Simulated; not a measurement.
# TiTe₂: electron bands

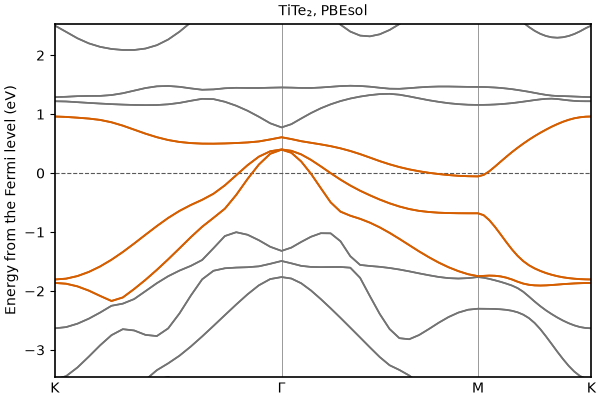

A single layer of TiTe₂ with a hexagonal cell, 3.4 Å from its lowest to its highest nuclei; a = 3.777 Å in the plane. These bands were taken from a PBEsol calculation with spin–orbit coupling by the program (a plane-wave cutoff of 420 eV and 12 × 12 × 1 k-points). Zero is the Fermi level.

Three bands cross the Fermi level on these lines, each for both spins, so there is no gap. The lowest of them runs from −2.17 eV between K and Γ (about 25 % of the way from K) to 0.40 eV at Γ. Another, higher up, runs from −1.80 eV at K to 0.40 eV at Γ.

The run (SCF and bands, PBEsol, spin-orbit, TiTe2, 3 atoms, k-mesh 12×12×1, cutoff 420 eV) took 3.1 min on 2 threads of AMD EPYC 7R43 (Zen 3), shared host.
